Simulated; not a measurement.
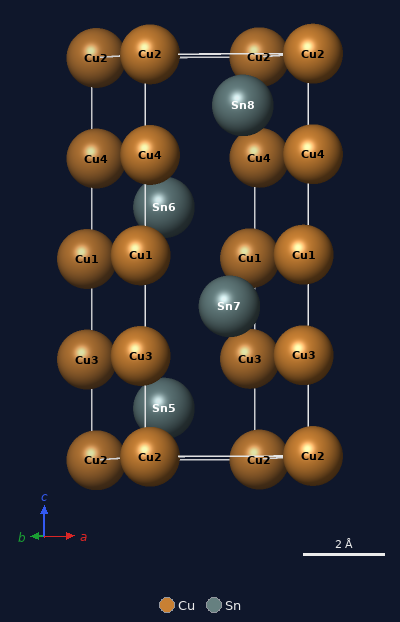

Figure 1. The structure as given in the input (spheres-only view of the cell of the calculation, seen at an oblique angle; atoms are numbered from 1 in the order of the input). An atom can appear more than once, as a periodic image.

Single-point calculation of CuSn

System: CuSn (Pm, 8 atoms in the cell).
Method: DFT r2SCAN, scalar-relativistic, plane waves, PAW, no spin polarisation.

The structure derives from an entry of the Crystallography Open Database. It belongs to a series of runs on one base structure; here: mode 4 (69.4 1/cm) frozen in, largest displacement -0.200 A. Figures and captions count atoms from 1; the log counts them from 0 in places.

## Input
```yaml
crystal:
  lattice:
    - [4.1386547894, 0.0, 0.0]
    - [-2.0693273947, 3.5841801851, 0.0]
    - [0.0, 0.0, 10.0246522339]
  atoms:
    - { symbol: Cu, position: [-0.0380073256, -0.0278232934, 0.5] }
    - { symbol: Cu, position: [0.0380073256, 0.0278232934, 0.0] }
    - { symbol: Cu, position: [-0.0380073256, -0.0278232934, 0.25] }
    - { symbol: Cu, position: [0.0380073256, 0.0278232934, 0.75] }
    - { symbol: Sn, position: [0.3333333333, 0.6666666667, 0.125] }
    - { symbol: Sn, position: [0.3333333333, 0.6666666667, 0.625] }
    - { symbol: Sn, position: [0.6127672656, 0.2938762333, 0.375] }
    - { symbol: Sn, position: [0.7205660677, 0.3727904334, 0.875] }
basis:
  ecutwfc: 500
kpoints:
  mp_grid: { grid: [12, 12, 6] }
hamiltonian:
  xc: r2scan
scf:
  occupations: { method: gaussian, width: 0.15 }
output:
  forces: true
  stress: true
  eigenvalues: true
```

Run as:
```bash
dft run input.yaml --threads 2 --pin off --max-ram 5120MiB --backend cpu --events-out ev --progress --plain --runs-dir out
```

## Log
```
Engine: dft, x86_64-unknown-linux-gnu
Pseudopotentials: kind: paw
Pseudopotential: Cu, paw, valence charge 19, recommended cutoff 500 eV (meta_gga), Cu.paw
Pseudopotential: Sn, paw, valence charge 14, recommended cutoff 500 eV (meta_gga), Sn.paw
Functional definition: r2SCAN
  parameter k0 = 0.174
  parameter k1 = 0.065
  parameter a1 = 4.9479
  exchange = r2scan_x(k0 = k0, k1 = k1, a1 = a1)
  correlation = r2scan_c
Crystal: 8 atoms, lattice volume = 148.703 Å³
Basis set: ecut = 500 eV, 3787 PW (Γ), exchange–correlation on 128×128×300 points (64 copies of the dense FFT grid, shifted against one another)
Bands: 80, of which v1, the nominal top of the filled ones, is band 66 counted from 1 (65 counted from 0)
Symmetry: 2 space group operations
Space group: Pm (ITA 6), of the structure as read, at distance tolerance 5.3e-5 Å
k-points: 296 of 864 (time reversal used)
Non-local potential: Cu, projectors of the file, l = 0: 3, l = 1: 2, l = 2: 3, l = 3: 1
Non-local potential: Sn, projectors of the file, l = 0: 2, l = 1: 2, l = 2: 2, l = 3: 2
PAW form: soft (Blöchl's): semilocal exchange-correlation on the pseudo side does not see the compensation charge
PAW frozen core: Cu, regenerated for the run's functional (the file was generated under x = pbe(κ = 0.804, μ = 0.2195149727645171), c = pbe(β = 0.06672455060314922))
PAW frozen core: Sn, regenerated for the run's functional (the file was generated under x = pbe(κ = 0.804, μ = 0.2195149727645171), c = pbe(β = 0.06672455060314922))
PAW one-centre angular grid: Cu, 590 points (default); XC on 160 Gauss nodes
PAW one-centre angular grid: Sn, 590 points (default); XC on 249 of its mesh's 2787 points in the sphere
Initial density: superposition of atomic densities (neutral atoms: chi_scale 0, normalization atom), corrected by the library's trained network
Initial wavefunctions: pseudopotential atomic-orbital guess
Functional: x = r2scan, c = r2scan; τ floored in thin density (d = 2e-4 eV/Å³)
SCF iter   1: F=—  HF=-50679.366388 eV  |F-HF|=—  |Δ(HF+E_count)|=         —  Δρ=2.68e-2  dr2=6.79e-1  dr2_τ=8.95e-3  ethr=1.77e-3  ⟨swp⟩=6.0  Hψ=89764  notcnv=0  defer=571
preconditioner: auto → LDOS  [metal: Δε(μ)=0.002 eV  Ē_g=16.250 eV  σ=0.150 eV  W_gap=0.01  n_scr=50 (ndim 8)  ℏωp=30.5 eV  f_vac=0.011  D(μ)=2.42/eV (n_scr^D=4)  β→1.0]
SCF iter   2: F=—  HF=-50679.902657 eV  |F-HF|=—  |Δ(HF+E_count)|=   5.36e-1  Δρ=5.91e-2  dr2=3.07e0  dr2_τ=1.40e-2  ethr=5.14e-4  ⟨swp⟩=2.0  Hψ=48854  notcnv=0  defer=2069  recentre
SCF iter   3: F=—  HF=-50679.328616 eV  |F-HF|=—  |Δ(HF+E_count)|=   5.74e-1  Δρ=9.87e-3  dr2=1.04e-1  dr2_τ=6.10e-4  ethr=5.14e-4  ⟨swp⟩=2.0  Hψ=48866  notcnv=0  defer=2044
SCF iter   4: F=—  HF=-50679.311017 eV  |F-HF|=—  |Δ(HF+E_count)|=   1.76e-2  Δρ=7.72e-4  dr2=9.27e-4  dr2_τ=1.37e-5  ethr=7.89e-5  ⟨swp⟩=2.1  Hψ=30300  notcnv=0  defer=2046
SCF iter   5: F=—  HF=-50679.311074 eV  |F-HF|=—  |Δ(HF+E_count)|=   5.64e-5  Δρ=2.32e-4  dr2=5.60e-5  dr2_τ=1.20e-6  ethr=7.02e-7  ⟨swp⟩=2.0  Hψ=29207  notcnv=0  defer=2046
SCF iter   6: F=—  HF=-50679.311164 eV  |F-HF|=—  |Δ(HF+E_count)|=   9.07e-5  Δρ=1.12e-4  dr2=1.14e-5  dr2_τ=5.48e-8  ethr=4.24e-8  ⟨swp⟩=2.0  Hψ=40017  notcnv=0  defer=2046
SCF iter   7: F=—  HF=-50679.311163 eV  |F-HF|=—  |Δ(HF+E_count)|=   1.81e-6  Δρ=3.01e-5  dr2=9.42e-7  dr2_τ=9.83e-9  ethr=8.66e-9  ⟨swp⟩=2.0  Hψ=28671  notcnv=0  defer=2046
SCF iter   8: F=—  HF=-50679.311163 eV  |F-HF|=—  |Δ(HF+E_count)|=   4.53e-7  Δρ=1.38e-5  dr2=1.49e-7  dr2_τ=1.78e-9  ethr=7.58e-11  ⟨swp⟩=11.2  Hψ=126515  notcnv=0
SCF iter   9: F=-50679.311163 eV  HF=-50679.311163 eV  |F-HF|=9.97e-10  |Δ(HF+E_count)|=   3.37e-8  Δρ=3.28e-6  dr2=8.38e-9  dr2_τ=1.57e-10  ethr=7.58e-11  ⟨swp⟩=4.0  Hψ=72626  notcnv=0
SCF 1 converged in 9 iterations: F = -50679.311163 eV  dr2 = 8.38e-9
  greatest PAW one-centre occupation: 1.000 electrons in one spin orbital (limit 2), on the Cu atom at site 3 (counted from 0), in its partial waves of l = 0
```

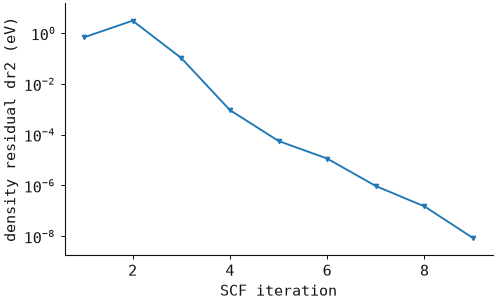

Figure 2. Convergence of the self-consistent field: density residual dr2 against the SCF iteration. The residual comes down, with one marked jump up, by a factor of about 5, at step 2.

```
SCF converged after 9 iterations
Free energy (F): -50679.311163 eV
Harris-Foulkes:  -50679.311163 eV  (|F-HF|=9.97e-10)
Internal energy: -50679.283406 eV  (E = F + TS)
E sigma→0 (E₀):  -50679.297284 eV
Entropy (-TS):   -0.027757 eV (-3.470 meV/atom)
Fermi energy:    13.341497 eV
--- Per-component energies (eV) ---
  E_band       = -2065.385721
  E_kinetic    = 1948.130917
  E_local      = -23310.902057  (includes V_loc(G=0)·N_el)
  E_nonlocal   = 1449.652392
  E_hartree    = 11065.522437
  E_xc         = -1833.737997
  E_vxc        = -918.069946  (∫ρ·V_xc dr)
  E_paw        = -23354.924499  (= ΣΔE_a)
  E_vpaw       = -3428.301412  (= ΣTr[D̂ρ^β])
  E_aug_tail   = 0.000592  (compensation charges beyond the density's cutoff)
  E_vtau       = 63.073122  (kinetic-family band-sum trace: ∫τ·v_τ [+ j·A + Jᵃ·Aᵃ] dr)
  E_ewald      = -16644.762039
  E_core_change = 1.736847  (= ΣΔE_core)
  E_smearing   = -0.027757  (= −TS)
  E_closure    = 0.000000  (closes the sum)
  Σ components = -50679.311163   (vs F -50679.311163, Δ=0.00e0)
--- Forces (eV/Å), atoms counted from 1 ---
  atom   1  Cu     0.16809961     0.12240469    -0.02497768
  atom   2  Cu    -0.07646355    -0.12204028    -0.01567872
  atom   3  Cu     0.16809961     0.12240469     0.02497768
  atom   4  Cu    -0.07646355    -0.12204028     0.01567872
  atom   5  Sn    -0.11153093     0.00000756    -0.00961667
  atom   6  Sn    -0.11153093     0.00000756     0.00961667
  atom   7  Sn     0.31694946     0.29695372     0.00000000
  atom   8  Sn    -0.27715917    -0.29769749     0.00000000
  max |Σ_I F_I| component: 5.53e-7 eV/Å
--- Stress (GPa, compression-positive) ---
        0.622927       0.222230       0.000000
        0.222230       0.604194       0.000000
        0.000000       0.000000       0.444553
  P = ⅓ Tr σ = 0.5572 GPa (5.572 kbar)
--- Band table (eV; the first three rows and the last of 296) ---
  k-point 0: bands = ["-103.8301", "-103.8270", "-103.8266", "-103.8236", "-59.6970", "-59.6913", "-59.6888", "-59.6849", "-59.6560", "-59.6362", "-59.6347", "-59.6294", "-59.6291", "-59.6120", "-59.6115", "-59.5807", "-8.9427", "-8.9397", "-8.9122", "-8.9087", "-8.9039", "-8.9028", "-8.9003", "-8.8782", "-8.8660", "-8.8537", "-8.8485", "-8.8445", "-8.8417", "-8.8385", "-8.8181", "-8.8161", "-8.8090", "-8.8069", "-8.8003", "-8.7987", "1.6685", "3.2731", "3.2737", "7.4508", "7.9166", "8.7696", "8.7748", "8.7781", "9.2864", "9.3068", "9.3093", "9.3116", "9.3193", "9.3567", "9.5044", "9.5480", "9.7320", "9.7385", "9.7446", "9.7647", "9.8193", "9.8221", "10.3503", "10.3603", "11.8843", "14.3317", "14.3418", "15.4159", "15.4216", "15.4422", "15.4448", "15.6180", "15.6400", "15.9533", "15.9757", "17.0898", "17.5896", "18.2514", "18.2656", "18.7198", "18.8773", "18.9559", "19.0085", "19.8601"]
  k-point 1: bands = ["-103.8300", "-103.8275", "-103.8261", "-103.8236", "-59.6970", "-59.6913", "-59.6888", "-59.6849", "-59.6552", "-59.6382", "-59.6337", "-59.6294", "-59.6289", "-59.6179", "-59.6044", "-59.5818", "-8.9439", "-8.9413", "-8.9132", "-8.9108", "-8.9013", "-8.8977", "-8.8970", "-8.8809", "-8.8629", "-8.8519", "-8.8514", "-8.8491", "-8.8409", "-8.8395", "-8.8185", "-8.8175", "-8.8112", "-8.8098", "-8.7964", "-8.7955", "1.7135", "2.7869", "3.8428", "6.8063", "8.5120", "8.7869", "8.7919", "8.8033", "9.1655", "9.1755", "9.2571", "9.3679", "9.4022", "9.4508", "9.4566", "9.6348", "9.6492", "9.6588", "9.7987", "9.8012", "9.8655", "9.8714", "10.3210", "10.3306", "11.9559", "14.3166", "14.3736", "14.5592", "15.3970", "15.4056", "15.5434", "15.5595", "15.9863", "16.0002", "16.3378", "17.1431", "17.5952", "18.1440", "18.2155", "18.7703", "18.9832", "19.0687", "19.1111", "19.7418"]
  k-point 2: bands = ["-103.8299", "-103.8281", "-103.8256", "-103.8238", "-59.6970", "-59.6913", "-59.6888", "-59.6850", "-59.6530", "-59.6416", "-59.6330", "-59.6295", "-59.6284", "-59.6219", "-59.5971", "-59.5850", "-8.9460", "-8.9439", "-8.9146", "-8.9125", "-8.8977", "-8.8895", "-8.8870", "-8.8840", "-8.8625", "-8.8596", "-8.8554", "-8.8455", "-8.8428", "-8.8372", "-8.8255", "-8.8237", "-8.8097", "-8.8096", "-8.7921", "-8.7917", "1.8484", "2.3861", "4.4908", "5.9907", "8.8371", "8.8410", "8.8731", "9.0258", "9.0355", "9.1323", "9.1526", "9.3865", "9.4043", "9.5410", "9.5786", "9.5788", "9.5861", "9.7145", "9.7564", "9.7619", "9.9920", "9.9936", "10.2416", "10.2491", "12.2177", "13.5375", "14.4756", "14.5078", "15.2703", "15.2773", "15.4969", "15.5079", "16.0173", "16.0225", "17.1031", "17.3004", "17.6055", "17.8639", "18.1680", "18.7146", "19.2594", "19.3754", "19.3893", "19.6304"]
  k-point 295: bands = ["-103.8297", "-103.8283", "-103.8253", "-103.8239", "-59.6970", "-59.6914", "-59.6889", "-59.6850", "-59.6513", "-59.6439", "-59.6328", "-59.6296", "-59.6282", "-59.6234", "-59.5915", "-59.5892", "-8.9396", "-8.9355", "-8.9211", "-8.9202", "-8.9033", "-8.8997", "-8.8654", "-8.8644", "-8.8473", "-8.8456", "-8.8452", "-8.8443", "-8.8292", "-8.8271", "-8.8240", "-8.8210", "-8.8088", "-8.8046", "-8.7969", "-8.7964", "4.6941", "4.7983", "5.0477", "5.2037", "7.5160", "7.6009", "8.7651", "8.8109", "8.9759", "8.9984", "9.0283", "9.0629", "9.6819", "9.6911", "9.7270", "9.7514", "9.7932", "9.8104", "9.9725", "9.9750", "10.0826", "10.1045", "10.1896", "10.2120", "10.3250", "10.3741", "10.4260", "10.4724", "11.9035", "11.9205", "13.8483", "13.8494", "15.7493", "15.7719", "16.0219", "16.1569", "17.7031", "17.7499", "17.8975", "17.9615", "22.2022", "22.2350", "22.6395", "22.6748"]
```

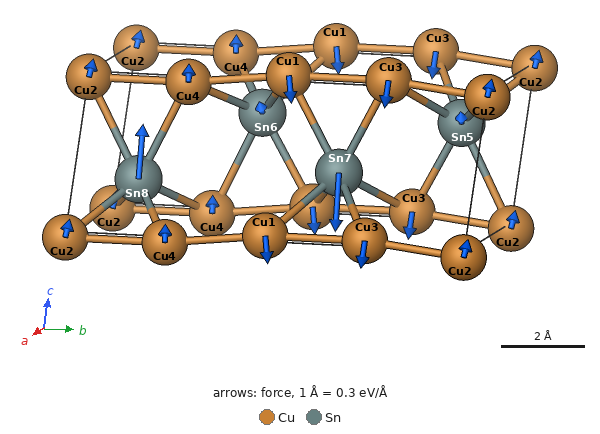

Figure 3. Forces on the atoms as blue arrows (ball-and-stick view of the cell of the calculation, set on other vectors, seen slightly off an axis; atoms are numbered from 1 in the order of the input). The largest act on Sn7 (0.43 eV/Å); Sn8 (0.41 eV/Å); Cu1, Cu3 (0.21 eV/Å); Cu2, Cu4 (0.14 eV/Å). The geometry is not a stationary point of this energy.

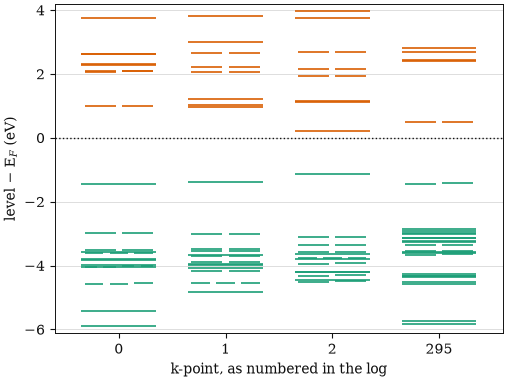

Figure 4. Kohn–Sham levels near the Fermi level (dotted) at the few k-points that the log prints; levels within 0.02 eV of each other stand side by side. The system is metallic on the full mesh.

## Summary

- outcome: converged
- space group (tolerance 0.01 Å): Pm (6)
- electrons treated: 132
- free energy: −50679.3112 eV
- Fermi energy: 13.341 eV
- gap on the k-point mesh: none (metallic)
- pressure: 0.56 GPa
- largest force (length of the vector): 0.434 eV/Å
- hardware: 2 threads of Oxide Virtual Turin-like (Zen 5), 32 GiB of memory available, shared host
- wall time: 5.2 min (CPU time 10 min)
- peak memory: 2.9 GiB
